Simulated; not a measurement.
# Te2Mo (P6_3/mmc): phonon calculation by linear response

What are the phonon frequencies of Te2Mo (P6_3/mmc)? A script is to give a phonon calculation by linear response; the system is Te2Mo (P6_3/mmc).

Computed with the Python package of the program. Level of theory: DFT LDA, plane waves, PAW.

**Measured values to compare with.**

Refinement of the X-ray pair distribution function of a ground, Te-flux-grown powder at 300 K gives a = 3.5186 Å and c = 13.9631 Å [11]. The smallest, indirect gap was measured in three ways on crystals grown by chemical vapour transport: 0.83 ± 0.05 eV from the threshold voltages of ionic-liquid-gated flakes at 270 K, 0.88 ± 0.05 eV from the extrapolated optical absorption edge at room temperature, and 0.96 ± 0.02 eV from tunnelling band onsets at 77 K [3]. The errors stand for band tails, the unknown energy of the phonon involved and sample-to-sample scatter, respectively [3]. Cooling widens the gap, which may explain part of the higher tunnelling value. Ellipsometry on exfoliated multilayers places the A exciton at 1.062 eV [10]; this is a bound state, so it lies below the direct quasiparticle gap. At 1550 nm the refractive index is about 4.84 in-plane and 3.3 out-of-plane [10], the latter being harder to determine by this technique. Photoemission from bulk-like flakes at 30–40 K gives a valence-band splitting at K of 252 meV, larger than in the monolayer and bilayer [8]. The splitting contains both spin-orbit and interlayer coupling, so a scalar-relativistic calculation is no match for it. The hole mass fitted at K along Γ–K is 1.56 m₀, about 2.5 times the value calculated in the same paper [8]; it depends on the fit range and should be used with caution.

Room-temperature Raman spectra of commercial crystals show E₂g² at 26.9, E₁g at 119.6 (edge plane only), A₁g at 173.3 and E₂g¹ at 234.0 cm⁻¹ with 632.8 nm excitation [1]. With 488 nm excitation, A₁g is at 174.47 cm⁻¹ and the high-frequency in-plane mode, there labelled E₂g², at 235.80 cm⁻¹ [2]; the two sets thus differ by 1–2 cm⁻¹. Bands at 143.3, 183.4, 201.7 and 207.4 cm⁻¹ are assigned to second-order processes at M [1] and are not zone-centre frequencies. The silent bulk modes B₂g (40.3 cm⁻¹), E₂u (117.2 cm⁻¹) and B₁u (168.9 cm⁻¹) are derived from a force-constant fit to N-layer Raman data [4]. The infrared-active E₁u mode appears at 235 cm⁻¹ in absorption spectra taken under pressure [5]. Resistivity indicates metallization at 15 GPa [6]. Muon spin rotation finds a local field that saturates at 200 mT at low temperature, read as long-range magnetic order below about 40 K [11]. A later study concludes that the host has no intrinsic magnetic order and that the signal comes from a magnetic muonium state [7]; on that reading the field does not describe the undisturbed crystal. In a few-layer film on sapphire with Te:Mo = 1.91, the Mo 3d₅/₂ and 3d₃/₂ binding energies are 227.8 and 230.9 eV, and those of Te 3d₅/₂ and 3d₃/₂ are 572.4 and 582.8 eV [9]. The separation of the two 3d₅/₂ levels, 344.7 eV [9], does not depend on the energy reference and is the safer quantity to compare.

Sources

[1] "Polarization analysis of first- and second-order Raman scattering from MoTe$_2$ single crystal" (2016, arXiv:1612.06218)
[2] "MBE growth of 2H-MoTe2 and 1T'-MoTe2 on 3D substrates" (2017, arXiv:1705.00651)
[3] "Surface transport and band gap structure of exfoliated 2H-MoTe$_2$ crystals" (2014, arXiv:1407.1219)
[4] "Unified description of the optical phonon modes in $N$-layer MoTe$_2$" (2015, arXiv:1509.02823)
[5] "Broadband infrared study of pressure-tunable Fano resonance and metallization transition in 2H-MoTe2" (2022, doi:10.1038/s41598-022-22089-0)
[6] "Superconductivity in Weyl Semimetal Candidate MoTe2" (2015, arXiv:1508.03502)
[7] "Hydrogen-impurity induced unconventional magnetism in semiconducting molybdenum ditelluride" (2022, arXiv:2206.03051)
[8] "Direct Measurement of the Electronic Structure and band gap nature of atomic-layer-thick 2H-MoTe2" (2020, arXiv:2001.05894)
[9] "Structural and Electrical Properties of MoTe$_2$ and MoSe$_2$ Grown by Molecular Beam Epitaxy" (2016, arXiv:1603.02656)
[10] "Optical Constants of Several Multilayer Transition Metal Dichalcogenides Measured by Spectroscopic Ellipsometry in the 300–1700 nm Range: High Index, Anisotropy, and Hyperbolicity" (2022, doi:10.1021/acsphotonics.2c00433)
[11] "Magnetism in Semiconducting Molybdenum Dichalcogenides" (2017, arXiv:1711.05392)

The values used for the comparison:

From “Surface transport and band gap structure of exfoliated 2H-MoTe2 crystals”, 2014, arxiv:1407.1219, for a bulk crystal of Te2Mo at 300 K: band gap 0.88 ± 0.05 eV (indirect).

How close the calculation comes is told at the end.

**1. The system**

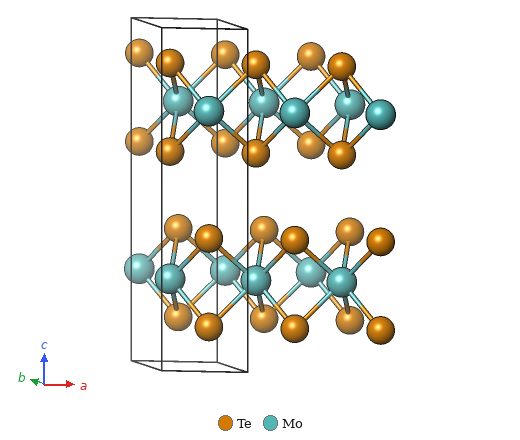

The starting structure, viewed slightly off an axis; tellurium orange, molybdenum teal. 3×2×1 cells are drawn. Atoms on cell faces are repeated.

te2mo.extxyz, read by the script:

```xyz
6
Lattice="3.5182 0.0 0.0 -1.7591 3.04685058 0.0 0.0 0.0 13.9736" Properties=species:S:1:pos:R:3 pbc="T T T"
Te   -0.00000000    2.03123372    8.67760560
Te    1.75910000    1.01561686    1.69080560
Te   -0.00000000    2.03123372   12.28279440
Te    1.75910000    1.01561686    5.29599440
Mo   -0.00000000    2.03123372    3.49340000
Mo    1.75910000    1.01561686   10.48020000
```

**2. Script**

The input, te2mo.py:

```python
"""DFPT phonons of Te2Mo."""

from pathlib import Path
import warnings

import dft as az
import numpy as np

warnings.simplefilter("ignore", az.DeckWarning)

xtal = az.Crystal.from_extxyz("te2mo.extxyz")

job = (
    xtal.calculation()
    .occupations("Marzari-Vanderbilt", width=150 * az.meV)
    .functional("lda")
    .kpoints(12, 12, 4)
    .phonons("dfpt")
)
done = job.run(threads=1, backend="cpu", runs_dir="runs")
ph = done.phonons

print("Gamma modes (1/cm):", " ".join(f"{w:.1f}" for w in ph.gamma_omega_inv_cm))
print("in meV:", " ".join(f"{w * 0.1239842:.2f}" for w in ph.gamma_omega_inv_cm))
```

**3. The input behind the calls**

The package turns the script's settings into the engine's input:

```yaml
crystal:
  lattice:
    - [3.5182, 0.0, 0.0]
    - [-1.7591, 3.04685058, 0.0]
    - [0.0, 0.0, 13.9736]
  atoms:
    - { symbol: Te, position: [0.3333333333333333, 0.6666666666666666, 0.621] }
    - { symbol: Te, position: [0.6666666666666666, 0.3333333333333333, 0.12100000000000001] }
    - { symbol: Te, position: [0.3333333333333333, 0.6666666666666666, 0.879] }
    - { symbol: Te, position: [0.6666666666666666, 0.3333333333333333, 0.379] }
    - { symbol: Mo, position: [0.3333333333333333, 0.6666666666666666, 0.25] }
    - { symbol: Mo, position: [0.6666666666666666, 0.3333333333333333, 0.75] }
kpoints:
  mp_grid:
    grid: [12, 12, 4]
hamiltonian:
  xc: lda
scf:
  occupations:
    method: cold
    width: 0.15
phonons:
  method: dfpt
```

**4. The run**

Launch:

```
$ python te2mo.py
```

The program printed:

```text
Gamma modes (1/cm): 0.0 0.0 0.0 24.8 24.8 31.7 115.0 115.0 116.7 116.7 168.4 170.5 231.3 231.3 231.3 231.3 279.5 284.7
in meV: 0.00 0.00 0.00 3.07 3.07 3.94 14.26 14.26 14.47 14.47 20.88 21.15 28.68 28.68 28.68 28.68 34.66 35.29
```

Run time: 24 min. Hardware: 1 thread of Arm Neoverse V1, shared host; peak memory 1.6 GiB.

**5. The run's own record**

From the engine's report, whether the script printed it or not:

```
                                                                  item         value
                                                     SCF cycles in all            13
                                                       k-points solved           164
                                                           plane waves          2909
                                                                 bands            56
                                                     valence electrons            92
                                                      free energy (eV)  -36996.20917
                                                      Fermi level (eV)        12.586
lowest empty less highest filled level on the mesh, by band count (eV)         0.734
```

**6. The modes**

Frequencies in cm⁻¹ (negative: imaginary):

| q | frequencies |
| --- | --- |
| 0.000 0.000 0.000 | 0 0 0 25 25 32 115 115 117 117 168 171 231 231 231 231 280 285 |

**7. What came out**

| quantity | value |
| --- | --- |
| free energy | -36996.2092 eV (-6166.0349 eV/atom) |
| gap on the mesh | 0.73 eV |
| highest frequency | 285 cm⁻¹ |
| imaginary modes at these points | none |

**Reading.** The long-range field of a polar crystal is left out, so longitudinal optical modes near Γ lie too low. No mode at these points is imaginary. Only Γ was computed, so instabilities elsewhere in the zone are untested. The highest lies at 285 cm⁻¹ (8.5 THz). On the mesh the gap is 0.73 eV; the true edges may lie between its points. Against the measured gap of Te2Mo, 0.88 eV (indirect; 300 K; “Surface transport and band gap structure of exfoliated 2H-MoTe2 crystals”, 2014, arxiv:1407.1219), the calculated 0.73 eV is off by -16.6 %. Semilocal functionals underestimate gaps, which is the main cause of such a shortfall; excitons and temperature, left out, lower measured gaps and so can't explain it. Spin-orbit coupling is left out, which matters for the heavy elements here. Notes:
- No spin polarisation was allowed.
- The cell isn't relaxed first, so the values belong to this volume.
- The starting cell is as deposited in a crystallographic database.
- The structure is taken as given; imaginary modes can come from an unrelaxed or unstable start. Phonons of metals also depend on mesh and smearing.
